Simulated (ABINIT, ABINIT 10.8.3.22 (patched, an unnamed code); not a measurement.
# How the form of the self-energy moves the gap of BaTe (Fm-3m)

Wanted: the gap of BaTe (Fm-3m) under several approximations, with cost.

Program: ABINIT 10.8.3.22 (patched build). Level of theory: PBE and many-body steps on it, plane waves. Results are calculated unless marked as measured.

The database entry behind the starting cell differs from later determinations by our own check (about 0.2 % short), so it need not match the best structure at ambient conditions.

**1. Set-up**

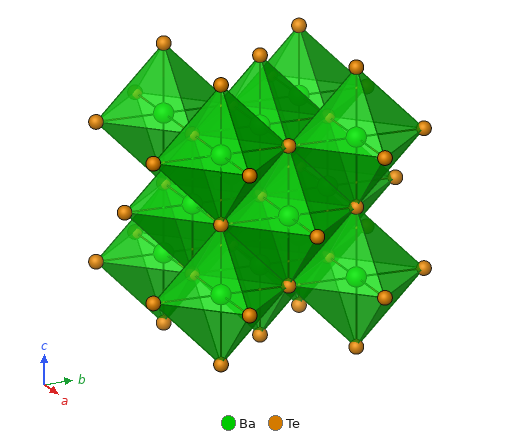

The cell as given, from a free direction (barium green, tellurium orange). This picture shows the conventional cell, with its axes. Some periodic images of atoms are drawn too.

The cell and positions come from the Crystallography Open Database and are kept as given unless a step says otherwise. Spin-orbit coupling is left out unless a step names it.

**2. Empty states on the mesh, 2×2×2 mesh, 165 bands**

This step: ABINIT 10.8.3.22 (patched build); DFT, PBE, plane waves, norm-conserving pseudopotentials.

The sums over transitions need many empty states on a uniform mesh; this step solves for them.

File run.abi:

```
acell 3*1.0 Angstrom
rprim 
  -0.000000000000 3.493000000000 3.493000000000
  3.493000000000 -0.000000000000 3.493000000000
  3.493000000000 3.493000000000 -0.000000000000
ntypat 2
znucl 56 52
natom 2
typat 1 2
xred 
  0.000000000000 0.000000000000 0.000000000000
  0.500000000000 0.500000000000 0.500000000000
pp_dirpath "pseudos"
pseudos "Ba.upf, Te.upf"
ecut 34
ngkpt 2 2 2
nshiftk 1
shiftk 0 0 0
kptopt 1
chksymbreak 0
iscf -2
irdden 1
istwfk *1
nband 165
nbdbuf 14
tolwfr 1e-09
nstep 60
prtvol 0
indata_prefix "in"
outdata_prefix "out"
tmpdata_prefix "tmp"
```

Launch:

```
$ abinit run.abi > log
```

Numbers of over 12 decimals in the logs are rounded to 6 here.

Output:

```text
.Version 10.8.3.22 of ABINIT. v10.8.2 released Aug 2026.

 Symmetries : space group Fm -3 m (#225); Bravais cF (face-center cubic)
[... echo of the input left out ...]
== DATASET  1 ==================================================================
-   mpi_nproc: 1, omp_nthreads: -1 (-1 if OMP is not activated)

--- !DatasetInfo
iteration_state: {dtset: 1, }
dimensions: {natom: 2, nkpt: 3, mband: 165, nsppol: 1, nspinor: 1, nspden: 1, mpw: 5577, }
cutoff_energies: {ecut:  34.0, pawecutdg:  -1.0, }
[...]
2.69094    2.69112    2.69112    2.70736    2.71669    2.71669    2.71669    2.77439
   2.77439    2.77439    2.83749    2.85781    2.85781    2.85781    2.87756    2.87756
   2.87756    2.92362    2.92363    2.92720    2.95408
 prteigrs : prtvol=0 or 1, do not print more k-points.

== END DATASET(S) ==============================================================
================================================================================

 -outvars: echo values of variables after computation  --------
            nband         165
             nkpt           3
          spgroup         225
 [... the other variables as echoed above ...]

 Calculation completed.
```

The job ended after 87 s (1 MPI rank of Arm Neoverse V1, shared host; peak memory 0.12 GiB).

This step gave:

| Item | Value |
| --- | --- |
| gap | 1.541 eV |
| k of the valence top | 0, 0, 0 |
| k of the conduction bottom | 0.5, 0.5, 0 |
| least direct gap | 1.914 eV |
| k points computed | 3 |
| lowest point of the top converged band, above the valence top | 70.2889 eV |

On this mesh the gap is 1.541 eV.

The density comes from a self-consistent run that is not shown.

**3. Screening, 2×2×2 mesh, 69 bands, screening to 114.3 eV**

The RPA dielectric matrix is built and inverted for each q.

This step: RPA screening on PBE, plane waves, norm-conserving pseudopotentials.

run.abi: that of step 2 with these lines changed.

```diff
@@ -20,10 +20,11 @@
 chksymbreak 0
-iscf -2
-irdden 1
 istwfk *1
-nband 165
-nbdbuf 14
-tolwfr 1e-09
-nstep 60
-prtvol 0
+occopt 1
+irdwfk 1
+optdriver 3
+nband 69
+ecuteps 4.2
+inclvkb 2
+awtr 1
+symchi 1
 indata_prefix "in"
```

Launch:

```
$ abinit run.abi > log
```

Output:

```text
.Version 10.8.3.22 of ABINIT. v10.8.2 released Aug 2026.

 Symmetries : space group Fm -3 m (#225); Bravais cF (face-center cubic)
[... echo of the input left out ...]
== DATASET  1 ==================================================================
-   mpi_nproc: 1, omp_nthreads: -1 (-1 if OMP is not activated)

--- !DatasetInfo
iteration_state: {dtset: 1, }
dimensions: {natom: 2, nkpt: 3, mband: 69, nsppol: 1, nspinor: 1, nspden: 1, mpw: 5577, }
cutoff_energies: {ecut:  34.0, pawecutdg:  -1.0, }
electrons: {nelect:   2.60000000E+01, charge:   0.00000000E+00, occopt:   1.00000000E+00, tsmear:   1.00000000E-02, }

 SCREENING: Calculation of the susceptibility and dielectric matrices

 Based on a program developped by R.W. Godby, V. Olevano, G. Onida, and L. Reining.
 Incorporated in ABINIT by V. Olevano, G.-M. Rignanese, and M. Torrent.
.Using double precision arithmetic ; gwpc =  8

[... cell and pseudopotentials left out ...]
--------------------------------------------------------------------------------

 ==== K-mesh for the wavefunctions ====
 Number of points in the irreducible wedge :     3
[... list of points left out ...]
 Together with 48 symmetry operations and time-reversal symmetry
 yields     8 points in the full Brillouin Zone.

 ==== Q-mesh for the screening function ====
 Number of points in the irreducible wedge :     3
[... list of points left out ...]
 Together with 48 symmetry operations and time-reversal symmetry
 yields     8 points in the full Brillouin Zone.

 setmesh: FFT mesh size selected  =    36x   36x   36
          total number of points  =        46656

 vcoul_init : cutoff-mode = AUXILIARY_FUNCTION
 q-points for optical limit:   1
     1)      0.000010    0.000020    0.000030

- screening: taking advantage of time-reversal symmetry
- Maximum band index for partially occupied states nbvw = 13
- Remaining bands to be divided among processors   nbcw = 56
- Number of bands treated by each node ~56

 Number of electrons calculated from density =   26.0000; Expected =   26.0000
 average of density, n =  0.045201
 r_s =    1.7415
 omega_plasma =   20.5084 [eV]

 calculating chi0 at frequencies [eV] :
  1    0.000000E+00    0.000000E+00
  2    0.000000E+00    2.050837E+01

--------------------------------------------------------------------------------
  q-point number  1        q = ( 0.000000, 0.000000, 0.000000) [r.l.u.]
--------------------------------------------------------------------------------
[... chi0 elements left out ...]
 For q-point:  0.000010 0.000020 0.000030
  dielectric constant =  11.4463
  dielectric constant without local fields =  13.8443

  Average fulfillment of the sum rule on Im[epsilon] for q-point    1 :     58.53  [%]
[... wings left out ...]
  q-point number  2        q = ( 0.500000, 0.000000, 0.000000) [r.l.u.]
--------------------------------------------------------------------------------
[... chi0 elements left out ...]
  Average fulfillment of the sum rule on Im[epsilon] for q-point    2 :     67.51  [%]

 [... 1 further q-points ...]
```

It took 12 s on 1 MPI rank; peak memory 0.25 GiB.

Numbers from this step:

```yaml
eps_infinity_with_local_fields_on_this_mesh_along_the_program_s_q_direction: 11.45
the_same_without_local_fields: 13.84
plasma_frequency: 20.51 eV
plane_waves_in_the_screening_matrix: 259
```

Local fields lower ε∞ by 17 %. On a Γ-centred mesh this coarse the value itself is usually too large, while a short band sum pulls it down.

**4. G0W0, Godby-Needs plasmon pole**

The self-energy is evaluated for the states that the input lists, and the levels follow from it, in one-shot runs by the linearised quasiparticle equation.

This step: G0W0 on PBE, plane waves, norm-conserving pseudopotentials.

run.abi: that of step 3 with these lines changed.

```diff
@@ -23,8 +23,17 @@
 irdwfk 1
-optdriver 3
+optdriver 4
 nband 69
+gwcalctyp 0
+ecutsigx 34
+symsigma 1
+nkptgw 2
+kptgw 
+  0.0000000000 0.0000000000 0.0000000000
+  0.5000000000 0.5000000000 0.0000000000
+bdgw 
+  11 17
+  12 15
 ecuteps 4.2
-inclvkb 2
-awtr 1
-symchi 1
+irdscr 1
+ppmodel 1
 indata_prefix "in"
```

Launch:

```
$ abinit run.abi > log
```

Output:

```text
.Version 10.8.3.22 of ABINIT. v10.8.2 released Aug 2026.

 Symmetries : space group Fm -3 m (#225); Bravais cF (face-center cubic)
[... echo of the input left out ...]
== DATASET  1 ==================================================================
-   mpi_nproc: 1, omp_nthreads: -1 (-1 if OMP is not activated)

--- !DatasetInfo
iteration_state: {dtset: 1, }
dimensions: {natom: 2, nkpt: 3, mband: 69, nsppol: 1, nspinor: 1, nspden: 1, mpw: 5577, }
cutoff_energies: {ecut:  34.0, pawecutdg:  -1.0, }
electrons: {nelect:   2.60000000E+01, charge:   0.00000000E+00, occopt:   1.00000000E+00, tsmear:   1.00000000E-02, }

 SIGMA: Calculation of the GW corrections

 Based on a program developped by R.W. Godby, V. Olevano, G. Onida, and L. Reining.
 Incorporated in ABINIT by V. Olevano, G.-M. Rignanese, and M. Torrent.
.Using double precision arithmetic ; gwpc =  8

[... cell and pseudopotentials left out ...]
--------------------------------------------------------------------------------

 ==== K-mesh for the wavefunctions ====
 Number of points in the irreducible wedge :     3
[... list of points left out ...]
 Together with 48 symmetry operations and time-reversal symmetry
 yields     8 points in the full Brillouin Zone.

 ==== Q-mesh for screening function ====
 Number of points in the irreducible wedge :     3
[... list of points left out ...]
 Together with 48 symmetry operations and time-reversal symmetry
 yields     8 points in the full Brillouin Zone.

 vcoul_init : cutoff-mode = AUXILIARY_FUNCTION
 q-points for optical limit:   1
     1)      0.000010    0.000020    0.000030
 setmesh: FFT mesh size selected  =    50x   50x   50
          total number of points  =       125000

 Number of electrons calculated from density =   26.0000; Expected =   26.0000
 average of density, n =  0.045201
 r_s =    1.7415
 omega_plasma =   20.5084 [eV]

 === KS Band Gaps ===
  >>>> For spin  1
   Minimum direct gap =   1.9141 [eV], located at k-point      :   0.5000  0.5000  0.0000
   Fundamental gap    =   1.5408 [eV], Top of valence bands at :   0.0000  0.0000  0.0000
                                       Bottom of conduction at :   0.5000  0.5000  0.0000
 SIGMA fundamental parameters:
 PLASMON POLE MODEL  1
 number of plane-waves for SigmaX                 5577
 number of plane-waves for SigmaC and W            259
 number of plane-waves for wavefunctions          5577
 number of bands                                    69
 number of independent spin polarizations            1
 number of spinorial components                      1
 number of k-points in IBZ                           3
 number of q-points in IBZ                           3
 number of symmetry operations                      48
 number of k-points in BZ                            8
 number of q-points in BZ                            8
 number of frequencies for dSigma/dE                 9
 frequency step for dSigma/dE [eV]                0.25
 number of omega for Sigma on real axis              0
 max omega for Sigma on real axis  [eV]           0.00
 zcut for avoiding poles [eV]                     0.10

 EPSILON^-1 parameters (SCR file):
 dimension of the eps^-1 matrix on file            259
 dimension of the eps^-1 matrix used               259
 number of plane-waves for wavefunctions          5577
 number of bands                                    69
 number of q-points in IBZ                           3
 number of frequencies                               2
 number of real frequencies                          1
 number of imag frequencies                          1

 matrix elements of self-energy operator (all in [eV])

 Perturbative Calculation

--- !SelfEnergy_ee
iteration_state: {dtset: 1, }
kpoint     : [   0.000,    0.000,    0.000, ]
spin       : 1
KS_gap     :    2.952
QP_gap     :    4.024
Delta_QP_KS:    1.073
data: !SigmaeeData |
     Band     E0 <VxcDFT>   SigX SigC(E0)      Z dSigC/dE  Sig(E)    E-E0       E
       11   3.636 -11.650 -14.560   2.083   0.798  -0.253 -12.310  -0.660   2.975
       12   3.636 -11.650 -14.560   2.083   0.798  -0.253 -12.310  -0.660   2.975
       13   3.636 -11.650 -14.560   2.083   0.798  -0.253 -12.310  -0.660   2.975
       14   6.588  -8.112  -4.136  -3.474   0.821  -0.218  -7.700   0.412   7.000
       15   6.594  -8.447  -4.047  -3.553   0.813  -0.230  -7.759   0.688   7.282
       16   6.594  -8.447  -4.047  -3.553   0.813  -0.230  -7.759   0.688   7.282
       17   6.594  -8.447  -4.047  -3.553   0.813  -0.230  -7.759   0.688   7.282

--- !SelfEnergy_ee
iteration_state: {dtset: 1, }
kpoint     : [   0.500,    0.500,    0.000, ]
spin       : 1
KS_gap     :    1.914
QP_gap     :    3.040
Delta_QP_KS:    1.126
data: !SigmaeeData |
     Band     E0 <VxcDFT>   SigX SigC(E0)      Z dSigC/dE  Sig(E)    E-E0       E
       12   3.263 -11.355 -14.238   2.054   0.797  -0.255 -12.016  -0.661   2.602
       13   3.263 -11.355 -14.238   2.054   0.797  -0.255 -12.016  -0.661   2.602
       14   5.177  -7.544  -3.643  -3.331   0.817  -0.224  -7.079   0.465   5.641
       15   8.114 -10.441  -5.557  -3.566   0.812  -0.232  -9.371   1.070   9.184

== END DATASET(S) ==============================================================
================================================================================

 -outvars: echo values of variables after computation  --------
           etotal      0.0000000000E+00
            nband          69
             nkpt           3
          spgroup         225
 [... the other variables as echoed above ...]

 Calculation completed.
```

The job ended after 13 s (1 MPI rank; peak memory 0.28 GiB).

Numbers from this step:

| Quantity | Value |
| --- | --- |
| G0W0 gap on the points computed | 2.666 eV |
| starting gap on the mesh | 1.541 eV |
| k of the valence top | 0, 0, 0 |
| k of the conduction bottom | 0.5, 0.5, 0 |
| Z at the valence top | 0.798 |
| Z at the conduction bottom | 0.817 |
| least direct G0W0 gap on the computed points | 3.039 eV |

The gap on the mesh goes from 1.54 eV to 2.67 eV, a correction of +1.13 eV.

**5. G0W0, Engel-Farid plasmon pole**

run.abi: that of step 4 with these lines changed.

```diff
@@ -37,3 +37,3 @@
 irdscr 1
-ppmodel 1
+ppmodel 4
 indata_prefix "in"
```

Launch:

```
$ abinit run.abi > log
```

Output:

```text
.Version 10.8.3.22 of ABINIT. v10.8.2 released Aug 2026.

 Symmetries : space group Fm -3 m (#225); Bravais cF (face-center cubic)
[... echo of the input left out ...]
== DATASET  1 ==================================================================
-   mpi_nproc: 1, omp_nthreads: -1 (-1 if OMP is not activated)

--- !DatasetInfo
iteration_state: {dtset: 1, }
dimensions: {natom: 2, nkpt: 3, mband: 69, nsppol: 1, nspinor: 1, nspden: 1, mpw: 5577, }
cutoff_energies: {ecut:  34.0, pawecutdg:  -1.0, }
electrons: {nelect:   2.60000000E+01, charge:   0.00000000E+00, occopt:   1.00000000E+00, tsmear:   1.00000000E-02, }

 SIGMA: Calculation of the GW corrections

 Based on a program developped by R.W. Godby, V. Olevano, G. Onida, and L. Reining.
 Incorporated in ABINIT by V. Olevano, G.-M. Rignanese, and M. Torrent.
.Using double precision arithmetic ; gwpc =  8

[... cell and pseudopotentials left out ...]
--------------------------------------------------------------------------------

 ==== K-mesh for the wavefunctions ====
 Number of points in the irreducible wedge :     3
[... list of points left out ...]
 Together with 48 symmetry operations and time-reversal symmetry
 yields     8 points in the full Brillouin Zone.

 ==== Q-mesh for screening function ====
 Number of points in the irreducible wedge :     3
[... list of points left out ...]
 Together with 48 symmetry operations and time-reversal symmetry
 yields     8 points in the full Brillouin Zone.

 vcoul_init : cutoff-mode = AUXILIARY_FUNCTION
 q-points for optical limit:   1
     1)      0.000010    0.000020    0.000030
 setmesh: FFT mesh size selected  =    50x   50x   50
          total number of points  =       125000

 Number of electrons calculated from density =   26.0000; Expected =   26.0000
[...]
number of omega for Sigma on real axis              0
 max omega for Sigma on real axis  [eV]           0.00
 zcut for avoiding poles [eV]                     0.10

 EPSILON^-1 parameters (SCR file):
 dimension of the eps^-1 matrix on file            259
 dimension of the eps^-1 matrix used               259
 number of plane-waves for wavefunctions          5577
 number of bands                                    69
 number of q-points in IBZ                           3
 number of frequencies                               2
 number of real frequencies                          1
 number of imag frequencies                          1

 matrix elements of self-energy operator (all in [eV])

 Perturbative Calculation

--- !SelfEnergy_ee
iteration_state: {dtset: 1, }
kpoint     : [   0.000,    0.000,    0.000, ]
spin       : 1
KS_gap     :    2.952
QP_gap     :    4.012
Delta_QP_KS:    1.060
data: !SigmaeeData |
     Band     E0 <VxcDFT>   SigX SigC(E0)      Z dSigC/dE  Sig(E)    E-E0       E
       11   3.636 -11.650 -14.560   1.982   0.798  -0.253 -12.391  -0.741   2.895
       12   3.636 -11.650 -14.560   1.982   0.798  -0.253 -12.391  -0.741   2.895
       13   3.636 -11.650 -14.560   1.982   0.798  -0.253 -12.391  -0.741   2.895
[...]
--- !SelfEnergy_ee
iteration_state: {dtset: 1, }
kpoint     : [   0.500,    0.500,    0.000, ]
spin       : 1
KS_gap     :    1.914
QP_gap     :    3.064
Delta_QP_KS:    1.150
data: !SigmaeeData |
     Band     E0 <VxcDFT>   SigX SigC(E0)      Z dSigC/dE  Sig(E)    E-E0       E
[...]
14   5.177  -7.544  -3.643  -3.410   0.816  -0.226  -7.144   0.400   5.576
       15   8.114 -10.441  -5.557  -3.594   0.808  -0.238  -9.399   1.043   9.156

== END DATASET(S) ==============================================================
================================================================================

 -outvars: echo values of variables after computation  --------
           etotal      0.0000000000E+00
            nband          69
             nkpt           3
          spgroup         225
 [... the other variables as echoed above ...]

 Calculation completed.
```

The job ended after 7 s (1 MPI rank; peak memory 0.28 GiB).

Numbers from this step:

| Quantity | Value |
| --- | --- |
| G0W0 gap on the points computed | 2.681 eV |
| starting gap on the mesh | 1.541 eV |
| k of the valence top | 0, 0, 0 |
| k of the conduction bottom | 0.5, 0.5, 0 |
| Z at the valence top | 0.798 |
| Z at the conduction bottom | 0.816 |
| least direct G0W0 gap on the computed points | 3.064 eV |

Against G0W0 in ABINIT (2×2×2 mesh, 69 bands, screening to 114.3 eV, Godby-Needs plasmon pole), the gap moves by +0.015 eV.

**6. G0W0, von der Linden-Horsch plasmon pole**

run.abi: that of step 5 with these lines changed.

```diff
@@ -37,3 +37,3 @@
 irdscr 1
-ppmodel 4
+ppmodel 3
 indata_prefix "in"
```

Launch:

```
$ abinit run.abi > log
```

Output:

```text
.Version 10.8.3.22 of ABINIT. v10.8.2 released Aug 2026.

 Symmetries : space group Fm -3 m (#225); Bravais cF (face-center cubic)
[... echo of the input left out ...]
== DATASET  1 ==================================================================
-   mpi_nproc: 1, omp_nthreads: -1 (-1 if OMP is not activated)

--- !DatasetInfo
iteration_state: {dtset: 1, }
dimensions: {natom: 2, nkpt: 3, mband: 69, nsppol: 1, nspinor: 1, nspden: 1, mpw: 5577, }
cutoff_energies: {ecut:  34.0, pawecutdg:  -1.0, }
[...]
Band     E0 <VxcDFT>   SigX SigC(E0)      Z dSigC/dE  Sig(E)    E-E0       E
[...]
14   5.177  -7.544  -3.643  -3.643   0.865  -0.156  -7.321   0.222   5.399
       15   8.114 -10.441  -5.557  -3.744   0.856  -0.168  -9.465   0.977   9.090

== END DATASET(S) ==============================================================
================================================================================

 -outvars: echo values of variables after computation  --------
           etotal      0.0000000000E+00
            nband          69
             nkpt           3
          spgroup         225
 [... the other variables as echoed above ...]

 Calculation completed.
```

Wall time 7 s (1 MPI rank); peak memory 0.28 GiB.

This step gave:

```yaml
g0w0_gap_on_the_points_computed: 2.706 eV
starting_gap_on_the_mesh: 1.541 eV
k_of_the_valence_top: 0, 0, 0
k_of_the_conduction_bottom: 0.5, 0.5, 0
least_direct_g0w0_gap_on_the_computed_points: 3.099 eV
```

Against G0W0 in ABINIT (2×2×2 mesh, 69 bands, screening to 114.3 eV, Godby-Needs plasmon pole), the gap moves by +0.040 eV.

(Part 1 of 2 ends here.)

[Paths, hosts, dates, memory and timing lines, banners, echoed tables and standing remarks are left out of the program output.]

[Logs are printed without paths, hosts, clocks, repeated set-up lines and the standing remarks that a program may print on its own settings, such as how far it seeks lower states.]

[Runs of the session that timed out or met a known fault of the program may be left out.]

[Hosts, paths, dates, database ids (printed as entryN), source tags and the programs' standing remarks are cut or masked in the printed files.]

[G0W0 gaps are taken among the corrected bands and points alone; a level outside them can change the order at an edge.]

[Where the unnamed code stands beside ABINIT at settings called matched, ABINIT's density can come from a denser mesh and the files from another edition; pairs whose starting gaps differed by over 0.03 eV were left out, so agreement reads better than it is.]
